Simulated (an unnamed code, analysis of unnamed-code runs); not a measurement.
# VInO4 (Cmcm), nudged elastic band: F_i hop between interstitial places (q = −1), part 3 of 3

Wanted: path and barrier of a jump of F in VInO4 (Cmcm) at charge −1. The case: F_i hop between interstitial places, in a cell of 48 host atoms with 1 F put in.

unnamed code; plane-wave PAW DFT, PBEsol; nudged elastic band between two relaxed defect structures at fixed charge in a uniform background.

So far: The starting structure; Relaxation of the start point, charge −1; Relaxation of the end point, charge −1.

## 4. Nudged elastic band, charge −1

5 movable images are laid between the ends on a pair-potential path, which keeps atoms from colliding in the first guess. Each image feels the true force across the path and a spring force along it. The highest image is set to climb to the top of the path.

This step: plane-wave PAW DFT, PBEsol; nudged elastic band between two relaxed defect structures at fixed charge in a uniform background.

qm1.neb/input.yaml

```yaml
crystal:
  lattice:
    - [0.0, 8.54727281, 6.6422475]
    - [5.73624805, 0.0, 6.6422475]
    - [5.73624805, 8.54727281, 0.0]
  atoms:
    - { symbol: V, position: [0.31095283, 0.94960549, 0.04636714] }
    - { symbol: V, position: [0.31110757, 0.95036763, 0.5493636] }
    - { symbol: V, position: [0.78840507, 0.43217357, 0.07736499] }
    - { symbol: V, position: [0.80494734, 0.44204164, 0.55840698] }
    - { symbol: V, position: [0.18437201, 0.5657779, 0.45871677] }
    - { symbol: V, position: [0.19762266, 0.55180308, 0.95013251] }
    - { symbol: V, position: [0.69402211, 0.05542558, 0.44663275] }
    - { symbol: V, position: [0.6998239, 0.05436448, 0.94071687] }
    - { symbol: In, position: [0.25304351, 0.25413997, 0.25533406] }
    - { symbol: In, position: [0.242797, 0.25603536, 0.74822675] }
    - { symbol: In, position: [0.75061159, 0.74643077, 0.25072097] }
    - { symbol: In, position: [0.77658175, 0.74252602, 0.73419017] }
    - { symbol: In, position: [0.00067912, -0.00193883, 0.00098295] }
    - { symbol: In, position: [0.00691775, -0.00666086, 0.48702912] }
    - { symbol: In, position: [0.50154439, 0.50315286, 0.00743819] }
    - { symbol: In, position: [0.49560278, 0.49913582, 0.50755643] }
    - { symbol: O, position: [0.14991629, 0.39585269, 0.10951073] }
    - { symbol: O, position: [0.15239788, 0.38420615, 0.59279152] }
    - { symbol: O, position: [0.65647634, 0.89514498, 0.09856649] }
    - { symbol: O, position: [0.65205601, 0.89908919, 0.60562344] }
    - { symbol: O, position: [0.15131597, 0.90403282, 0.09447961] }
    - { symbol: O, position: [0.15328608, 0.91922152, 0.5835526] }
    - { symbol: O, position: [0.63455102, 0.37481616, 0.12619236] }
    - { symbol: O, position: [0.64354199, 0.39868442, 0.60880419] }
    - { symbol: O, position: [0.36764637, 0.10488804, 0.3884929] }
    - { symbol: O, position: [0.35086213, 0.10947631, 0.89016996] }
    - { symbol: O, position: [0.84705536, 0.60079911, 0.40069813] }
    - { symbol: O, position: [0.79975219, 0.60091725, 0.93905405] }
    - { symbol: O, position: [0.35518552, 0.60083066, 0.39874893] }
    - { symbol: O, position: [0.35496117, 0.59788037, 0.90500213] }
    - { symbol: O, position: [0.84857943, 0.1114927, 0.39677194] }
    - { symbol: O, position: [0.85843003, 0.09855357, 0.89588739] }
    - { symbol: O, position: [0.01063581, 0.73790247, 0.01861223] }
    - { symbol: O, position: [0.00959707, 0.7548139, 0.46204071] }
    - { symbol: O, position: [0.51435747, 0.24049456, 0.01409353] }
    - { symbol: O, position: [0.50639538, 0.24010355, 0.51872203] }
    - { symbol: O, position: [0.49159894, 0.75809391, 0.4849459] }
    - { symbol: O, position: [0.49661801, 0.76493205, 0.97308665] }
    - { symbol: O, position: [0.99124533, 0.25682502, 0.48216559] }
    - { symbol: O, position: [0.98758096, 0.25943378, 0.98403666] }
    - { symbol: O, position: [0.24121209, 0.0214936, 0.23232] }
    - { symbol: O, position: [0.2344836, 0.01600956, 0.74072783] }
    - { symbol: O, position: [0.73109917, 0.50669776, 0.25475645] }
    - { symbol: O, position: [0.73910272, 0.51304265, 0.74267514] }
    - { symbol: O, position: [0.26977669, 0.48554629, 0.26333061] }
    - { symbol: O, position: [0.26975832, 0.47771143, 0.76553081] }
    - { symbol: O, position: [0.7672521, 0.97993225, 0.26063846] }
    - { symbol: O, position: [0.7726294, 0.98438526, 0.75291685] }
    - { symbol: F, position: [0.045873, 0.67021886, 0.67985849] }
total_charge: -1
basis:
  ecutwfc: 420
  xc_grid: 2
hamiltonian:
  xc: pbesol
kpoints:
  mp_grid: { grid: [1, 1, 1] }
scf:
  occupations: { method: fixed }
  max_iter: 150
output:
  forces: true
neb:
  images: 5
  f_tol: 0.05
  climbing: true
  initial_path: idpp
  max_iterations: 45
  order_check: false
  optimiser: lbfgs
  final_atoms:
    - { symbol: V, position: [0.30084995, 0.94364278, 0.06017088] }
    - { symbol: V, position: [0.31650161, 0.95368406, 0.54701074] }
[... 2 atom lines left out ...]
    - { symbol: V, position: [0.19257194, 0.55878252, 0.44876945] }
[... 2 atom lines left out ...]
    - { symbol: V, position: [0.71248465, 0.03898592, 0.93533847] }
[... 3 atom lines left out ...]
    - { symbol: In, position: [0.74389444, 0.76561457, 0.75617775] }
[... 1 atom line left out ...]
    - { symbol: In, position: [-0.01430218, 0.00726924, 0.51465803] }
[... 7 atom lines left out ...]
    - { symbol: O, position: [0.1687988, 0.91676023, 0.56881641] }
[... 5 atom lines left out ...]
    - { symbol: O, position: [0.83465658, 0.58322174, 0.90295686] }
[... 3 atom lines left out ...]
    - { symbol: O, position: [0.84736734, 0.11566726, 0.90380096] }
    - { symbol: O, position: [0.01369436, 0.73777578, 0.02599673] }
    - { symbol: O, position: [0.00584017, 0.7454699, 0.52079297] }
[... 11 atom lines left out ...]
    - { symbol: O, position: [0.26608432, 0.48534931, 0.76350328] }
[... 1 atom line left out ...]
    - { symbol: O, position: [0.72297411, 1.02830816, 0.75208962] }
    - { symbol: F, position: [-0.0862892, 0.83837602, 0.82295367] }
```

The run is started by

```console
$ dft run input.yaml --threads 4 --pin off --max-ram 7536MiB --backend cpu --events-out ev --progress --plain --runs-dir out
```

Numbers of over 12 decimals in the logs are rounded to 6 here.

The log of the run:

```text
[...]
Warning: neb: disabling space-group detection — the band's intermediate images generally break the endpoint symmetry, so no spatial operation reduces the k-mesh or symmetrises the density, except that a semilocal band can use its path's symmetry ahead of [...]
[...]
parallel-image band execution: 4 concurrent image workers
NEB image 0
Crystal: 49 atoms, lattice volume = 651.329 Å³
Basis set: ecut = 420 eV, 12709 PW (Γ), exchange–correlation on 150×120×144 points (8 copies of the dense FFT grid, shifted against one another)
Bands: 253, of which v1, the nominal top of the filled ones, is band 204 counted from 1 (203 counted from 0)
Symmetry: 1 space group operations
k-points: 1
[...]
SCF iter   1: F=—  HF=-86042.686420 eV  |F-HF|=—  |Δ(HF+E_count)|=         —  Δρ=1.74e-2  dr2=1.42e0  ethr=1.77e-3  ⟨swp⟩=4.0  Hψ=717  notcnv=0  defer=47
[...]
SCF iter  14: F=-86042.212933 eV  HF=-86042.212933 eV  |F-HF|=1.91e-8  |Δ(HF+E_count)|=   1.57e-7  Δρ=2.85e-6  dr2=6.32e-8  ethr=2.45e-11  ⟨swp⟩=4.0  Hψ=718  notcnv=0
SCF 1 converged in 14 iterations: F = -86042.212933 eV  dr2 = 6.32e-8
[...]
NSCF: frozen V_eff on 1 k-points
NEB image 6
SCF iter   1: F=—  HF=-86042.690222 eV  |F-HF|=—  |Δ(HF+E_count)|=         —  Δρ=1.74e-2  dr2=1.43e0  ethr=1.77e-3  ⟨swp⟩=4.0  Hψ=777  notcnv=0  defer=47
[...]
SCF iter  14: F=-86042.207775 eV  HF=-86042.207775 eV  |F-HF|=1.16e-8  |Δ(HF+E_count)|=   1.38e-7  Δρ=2.68e-6  dr2=5.84e-8  ethr=2.45e-11  ⟨swp⟩=2.0  Hψ=770  notcnv=0
SCF 2 converged in 14 iterations: F = -86042.207775 eV  dr2 = 5.84e-8
[...]
NEB end point (image 0): max|allowed force component| = 1.897e-2 eV/Å (the criterion of neb.relax_end_points is 1.000e-2)
NEB end point (image 6): max|allowed force component| = 1.878e-2 eV/Å (the criterion of neb.relax_end_points is 1.000e-2)
NEB image 1
SCF iter   1: F=—  HF=-86042.401613 eV  |F-HF|=—  |Δ(HF+E_count)|=         —  Δρ=1.75e-2  dr2=1.45e0  ethr=1.77e-3  ⟨swp⟩=4.0  Hψ=771  notcnv=0  defer=46
[...]
SCF iter  14: F=-86041.913278 eV  HF=-86041.913278 eV  |F-HF|=7.42e-9  |Δ(HF+E_count)|=   1.44e-7  Δρ=2.55e-6  dr2=5.11e-8  ethr=2.45e-11  ⟨swp⟩=4.0  Hψ=704  notcnv=0
SCF 3 converged in 14 iterations: F = -86041.913278 eV  dr2 = 5.11e-8
NEB image 2
SCF iter   1: F=—  HF=-86042.059084 eV  |F-HF|=—  |Δ(HF+E_count)|=         —  Δρ=1.78e-2  dr2=1.58e0  ethr=1.77e-3  ⟨swp⟩=4.0  Hψ=773  notcnv=0  defer=46
[...]
SCF iter  14: F=-86041.534218 eV  HF=-86041.534218 eV  |F-HF|=2.94e-9  |Δ(HF+E_count)|=   9.36e-8  Δρ=2.24e-6  dr2=3.93e-8  ethr=2.45e-11  ⟨swp⟩=4.0  Hψ=711  notcnv=0
SCF 4 converged in 14 iterations: F = -86041.534218 eV  dr2 = 3.93e-8
NEB image 3
SCF iter   1: F=—  HF=-86041.931586 eV  |F-HF|=—  |Δ(HF+E_count)|=         —  Δρ=1.82e-2  dr2=1.69e0  ethr=1.77e-3  ⟨swp⟩=4.0  Hψ=773  notcnv=0  defer=46
[...]
SCF iter  14: F=-86041.376619 eV  HF=-86041.376619 eV  |F-HF|=2.58e-9  |Δ(HF+E_count)|=   1.32e-7  Δρ=2.64e-6  dr2=5.92e-8  ethr=2.45e-11  ⟨swp⟩=4.0  Hψ=753  notcnv=0
SCF 5 converged in 14 iterations: F = -86041.376619 eV  dr2 = 5.92e-8
NEB image 4
SCF iter   1: F=—  HF=-86042.040518 eV  |F-HF|=—  |Δ(HF+E_count)|=         —  Δρ=1.79e-2  dr2=1.60e0  ethr=1.77e-3  ⟨swp⟩=4.0  Hψ=773  notcnv=0  defer=46
[...]
SCF iter  14: F=-86041.510409 eV  HF=-86041.510409 eV  |F-HF|=5.82e-9  |Δ(HF+E_count)|=   7.95e-8  Δρ=2.27e-6  dr2=3.92e-8  ethr=2.45e-11  ⟨swp⟩=4.0  Hψ=711  notcnv=0
SCF 6 converged in 14 iterations: F = -86041.510409 eV  dr2 = 3.92e-8
NEB image 5
SCF iter   1: F=—  HF=-86042.374725 eV  |F-HF|=—  |Δ(HF+E_count)|=         —  Δρ=1.74e-2  dr2=1.46e0  ethr=1.77e-3  ⟨swp⟩=4.0  Hψ=718  notcnv=0  defer=47
[...]
SCF iter  14: F=-86041.886330 eV  HF=-86041.886330 eV  |F-HF|=2.19e-8  |Δ(HF+E_count)|=   1.32e-7  Δρ=2.77e-6  dr2=5.49e-8  ethr=2.45e-11  ⟨swp⟩=4.0  Hψ=710  notcnv=0
SCF 7 converged in 14 iterations: F = -86041.886330 eV  dr2 = 5.49e-8
NEB iter   1: max|band force component| = 9.915e-1 eV/Å  barrier→ = 0.8363 eV  barrier← = 0.8312 eV  Δτ_max = 0.0172 Å  (98 SCF iters)
[... from here on, the SCF cycles and remarks between the steps are left out ...]
NEB iter   2: max|band force component| = 9.583e-1 eV/Å  barrier→ = 0.7353 eV  barrier← = 0.7301 eV  Δτ_max = 0.0570 Å  (50 SCF iters)
NEB iter   3: max|band force component| = 8.367e-1 eV/Å  barrier→ = 0.6059 eV  barrier← = 0.6007 eV  Δτ_max = 0.0678 Å  (56 SCF iters)
NEB iter   4: max|band force component| = 1.547e0 eV/Å  barrier→ = 0.5194 eV  barrier← = 0.5142 eV  Δτ_max = 0.0269 Å  (51 SCF iters)
NEB iter   5: max|band force component| = 6.981e-1 eV/Å  barrier→ = 0.4650 eV  barrier← = 0.4599 eV  Δτ_max = 0.0123 Å  (48 SCF iters)
NEB iter   6: max|band force component| = 6.971e-1 eV/Å  barrier→ = 0.4416 eV  barrier← = 0.4364 eV  Δτ_max = 0.0784 Å  (43 SCF iters)
NEB iter   7: max|band force component| = 6.208e-1 eV/Å  barrier→ = 0.3523 eV  barrier← = 0.3471 eV  Δτ_max = 0.1383 Å  (54 SCF iters)
NEB iter   8: max|band force component| = 1.009e0 eV/Å  barrier→ = 0.2826 eV  barrier← = 0.2774 eV  Δτ_max = 0.0175 Å  (58 SCF iters)
[...]
NEB iter  30: max|band force component| = 8.807e-2 eV/Å  barrier→ = 0.1447 eV  barrier← = 0.1395 eV  CI = image 3  Δτ_max = 0.0013 Å  (29 SCF iters)
NEB iter  31: max|band force component| = 1.085e-1 eV/Å  barrier→ = 0.1445 eV  barrier← = 0.1393 eV  CI = image 3  Δτ_max = 0.0018 Å  (25 SCF iters)
NEB iter  32: max|band force component| = 5.200e-2 eV/Å  barrier→ = 0.1441 eV  barrier← = 0.1390 eV  CI = image 3  Δτ_max = 0.0031 Å  (27 SCF iters)
NEB iter  33: max|band force component| = 1.692e-1 eV/Å  barrier→ = 0.1439 eV  barrier← = 0.1387 eV  CI = image 3  Δτ_max = 0.0032 Å  (32 SCF iters)
NEB iter  34: max|band force component| = 8.163e-2 eV/Å  barrier→ = 0.1433 eV  barrier← = 0.1381 eV  CI = image 3  Δτ_max = 0.0012 Å  (29 SCF iters)
NEB iter  35: max|band force component| = 1.021e-1 eV/Å  barrier→ = 0.1431 eV  barrier← = 0.1379 eV  CI = image 3  Δτ_max = 0.0017 Å  (25 SCF iters)
NEB iter  36: max|band force component| = 4.940e-2 eV/Å  barrier→ = 0.1428 eV  barrier← = 0.1376 eV  CI = image 3  Δτ_max = 0.0000 Å  (26 SCF iters)
SCF converged after 6 iterations
Free energy (F): -86042.070132 eV
[...]
Internal energy: -86042.070132 eV  (E = F + TS)
E sigma→0 (E₀):  -86042.070132 eV
Fermi energy:    5.673296 eV
[...]
--- Forces (eV/Å), atoms counted from 1 ---
  atom   1  V      0.00263615     0.01080090    -0.00670397
  atom   2  V      0.00152456     0.00045642     0.00362377
  [... 2 atoms left out ...]
  atom   5  V      0.00636210    -0.00574479    -0.00637076
  [... 6 atoms left out ...]
  atom  12  In     0.00010974    -0.01566643    -0.01086832
  [... 1 atom left out ...]
  atom  14  In     0.00144558     0.01447778    -0.01429081
  [... 7 atoms left out ...]
  atom  22  O      0.00977494     0.01895096     0.03012607
  [... 5 atoms left out ...]
  atom  28  O     -0.01812916     0.03352479     0.00681142
  [... 4 atoms left out ...]
  atom  33  O     -0.00581675    -0.00570867     0.00019396
  atom  34  O     -0.01399104    -0.01775737    -0.01877469
  [... 11 atoms left out ...]
  atom  46  O      0.00208875    -0.00215585     0.00199322
  [... 1 atom left out ...]
  atom  48  O      0.01472305    -0.01442586    -0.01867312
  atom  49  F     -0.00267214    -0.03696351     0.03618489
  max |Σ_I F_I| component: 1.22e-4 eV/Å
--- Band table (eV) ---
[...]
this run last wrote the band of iteration 36 to <dir>
--- NEB band (7 images, 36 band iterations, 1466 SCF iterations) ---
  forward barrier  = 0.142801 eV
  backward barrier = 0.137643 eV
  climbing image's point = of an order that was not read
  energies are F+E_penalty+E_count in eV, relative to image 0
  image     s (Å)  Δ vs image 0  max|band force component| (eV/Å)
      0    0.0000      0.000000                                 —
      1    0.4198      0.046232                          3.537e-2
      2    0.8362      0.127717                          4.242e-2
  *   3    1.2483      0.142801                          4.940e-2
      4    1.6854      0.116969                          3.873e-2
      5    2.1227      0.030094                          3.836e-2
      6    2.5594      0.005158                                 —
  climbing-image geometry (image 3):
  cell:  # Å, volume = 651.3292 Å³
    - [0.0, 8.54727281, 6.6422475]
    - [5.73624805, 0.0, 6.6422475]
    - [5.73624805, 8.54727281, 0.0]
  atoms:
    - { symbol: V, position: [0.305678, 0.946414, 0.054469] }
    - { symbol: V, position: [0.322774, 0.957701, 0.543456] }
    - { symbol: V, position: [0.788952, 0.422813, 0.080224] }
    - { symbol: V, position: [0.805908, 0.446584, 0.555886] }
    - { symbol: V, position: [0.191352, 0.561679, 0.444898] }
    - { symbol: V, position: [0.198945, 0.551592, 0.950412] }
    - { symbol: V, position: [0.696137, 0.054107, 0.447807] }
    - { symbol: V, position: [0.696574, 0.056574, 0.939500] }
    - { symbol: In, position: [0.253412, 0.245116, 0.256006] }
    - { symbol: In, position: [0.243853, 0.256300, 0.752923] }
    - { symbol: In, position: [0.751928, 0.748309, 0.246116] }
    - { symbol: In, position: [0.764662, 0.754028, 0.748057] }
    - { symbol: In, position: [0.001291, -0.003136, -0.001564] }
    - { symbol: In, position: [-0.003238, -0.008911, 0.510732] }
    - { symbol: In, position: [0.508651, 0.498931, 0.002581] }
    - { symbol: In, position: [0.494955, 0.503027, 0.506442] }
    - { symbol: O, position: [0.152804, 0.393859, 0.108039] }
    - { symbol: O, position: [0.138170, 0.408299, 0.610373] }
    - { symbol: O, position: [0.655988, 0.891697, 0.093598] }
    - { symbol: O, position: [0.653969, 0.895880, 0.605354] }
    - { symbol: O, position: [0.150601, 0.898072, 0.096871] }
    - { symbol: O, position: [0.169668, 0.928546, 0.570194] }
    - { symbol: O, position: [0.630938, 0.368702, 0.133399] }
    - { symbol: O, position: [0.644399, 0.404608, 0.604849] }
    - { symbol: O, position: [0.375508, 0.116145, 0.385176] }
    - { symbol: O, position: [0.346356, 0.107146, 0.899041] }
    - { symbol: O, position: [0.851883, 0.601929, 0.395097] }
    - { symbol: O, position: [0.812187, 0.577650, 0.928078] }
    - { symbol: O, position: [0.346066, 0.609540, 0.406098] }
    - { symbol: O, position: [0.357024, 0.596512, 0.904812] }
    - { symbol: O, position: [0.853874, 0.102289, 0.399613] }
    - { symbol: O, position: [0.860497, 0.096531, 0.890233] }
    - { symbol: O, position: [0.012585, 0.737285, 0.019275] }
    - { symbol: O, position: [0.012452, 0.744535, 0.477854] }
    - { symbol: O, position: [0.511326, 0.241615, 0.021200] }
    - { symbol: O, position: [0.507725, 0.240782, 0.521680] }
    - { symbol: O, position: [0.497521, 0.760939, 0.482096] }
    - { symbol: O, position: [0.494494, 0.762181, 0.981039] }
    - { symbol: O, position: [0.990771, 0.258277, 0.485191] }
    - { symbol: O, position: [0.988573, 0.251381, 0.991191] }
    - { symbol: O, position: [0.232342, 0.016794, 0.242477] }
    - { symbol: O, position: [0.237300, 0.020474, 0.740453] }
    - { symbol: O, position: [0.729407, 0.509602, 0.252283] }
    - { symbol: O, position: [0.737474, 0.519969, 0.739996] }
    - { symbol: O, position: [0.272548, 0.480296, 0.259838] }
    - { symbol: O, position: [0.266640, 0.482946, 0.764851] }
    - { symbol: O, position: [0.767971, 0.980718, 0.261038] }
    - { symbol: O, position: [0.731908, 1.024371, 0.757226] }
    - { symbol: F, position: [-0.029525, 0.772486, 0.731166] }
```

Elapsed: 13 min, on 4 threads of Arm Neoverse V2, shared host; peak memory 2.8 GiB; 35 min of CPU time.

In the SCF lines HF is the Harris–Foulkes energy and dr2 the Hartree energy of the density residual, in eV; the loop may stop once dr2 is under the threshold and the program's other checks hold. Hψ counts applications of the Hamiltonian.

Images along the path:

| image | path (Å) | energy (eV) | F49: x, y, z (Å) |
| --- | --- | --- | --- |
| 0 | 0.000 | 0.0000 | 7.744, 6.203, 4.756 |
| 1 | 0.420 | 0.0462 | 7.978, 6.080, 4.860 |
| 2 | 0.836 | 0.1277 | 8.303, 6.017, 4.909 |
| 3 | 1.248 | 0.1428 | 8.625, 5.997, 4.935 |
| 4 | 1.685 | 0.1170 | 8.972, 6.016, 4.941 |
| 5 | 2.123 | 0.0301 | 9.308, 6.106, 4.936 |
| 6 | 2.559 | 0.0052 | 9.530, 6.296, 4.996 |

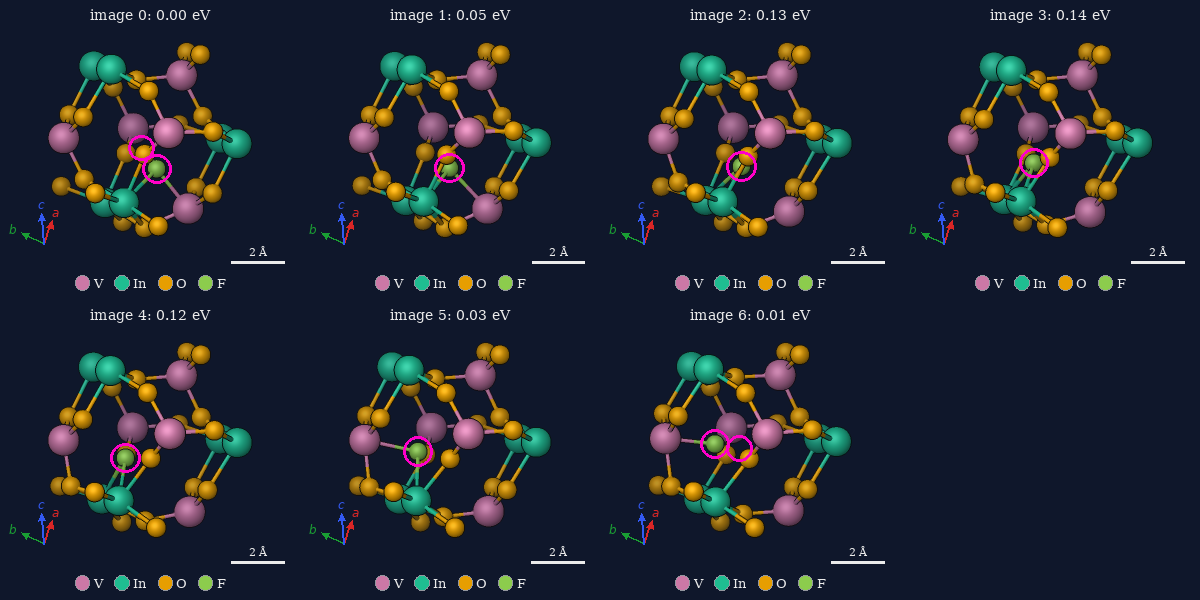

Images along the path; F49 is ringed. A ring with no atom in it marks the middle of the ideal hop.

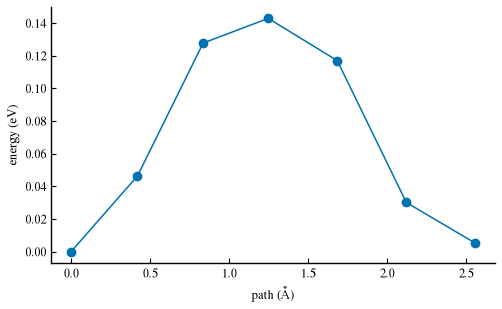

Energy along the path.

Read from the output:

| Quantity | Value |
| --- | --- |
| free energy | -86042.0701 eV |
| barrier forward | 0.1428 eV |
| barrier backward | 0.1376 eV |
| end less start | 0.005158 eV |
| hop length | 1.804 Å |

Track of the atom that was set to move:

| image | x (Å) | y (Å) | z (Å) | nearest neighbour | distance (Å) |
| --- | --- | --- | --- | --- | --- |
| 0 | 7.744 | 6.203 | 4.756 | V | 2.01 |
| 1 | 7.978 | 6.08 | 4.86 | V | 2.191 |
| 2 | 8.303 | 6.017 | 4.909 | In | 2.207 |
| 3 | 8.625 | 5.997 | 4.935 | In | 2.197 |
| 4 | 8.972 | 6.016 | 4.941 | In | 2.241 |
| 5 | 9.308 | 6.106 | 4.936 | V | 2.115 |
| 6 | 9.53 | 6.296 | 4.996 | V | 1.949 |

The band met its tolerance of 0.05 eV/Å after 36 iterations, with image 3 on top (the start counts as 0). F49, which moves farthest between the ends, has 1 V at 2.01 Å nearest at the start and 2 In at 2.20 to 2.32 Å and 4 O at 2.37 to 2.42 Å at the top.

## 5. What came out

| Quantity | Value |
| --- | --- |
| barrier forward | 0.14 eV |
| barrier backward | 0.14 eV |
| end less start | 0.01 eV |
| hop length | 1.80 Å |
| band iterations, as the log counts them | 36 |

In words: The top of the band lies 0.14 eV above the start and 0.14 eV above the end. With an assumed prefactor of 1e13 per second it gives one hop a second along this one path at about 60 K; whether such hops link up through the crystal wasn't checked. The order of the top as a saddle was not checked for all atoms, so a bent path could be lower. No image-charge correction is applied; it largely cancels along a path if the charge stays localised alike. Keep in mind: sampling at the zone centre alone can move energies of charged and open-shell states by tenths of an eV or more in cells of this size; periodic copies of the defect are only 8.8 Å apart; spin–orbit coupling, which can matter with heavy atoms, is left out.

[Logs are printed without paths, hosts, clocks, repeated set-up lines and the standing remarks that a program may print on its own settings, such as how far it seeks lower states.]

[Hosts, paths, dates, database ids (printed as entryN), source tags and the programs' standing remarks are cut or masked in the printed files.]
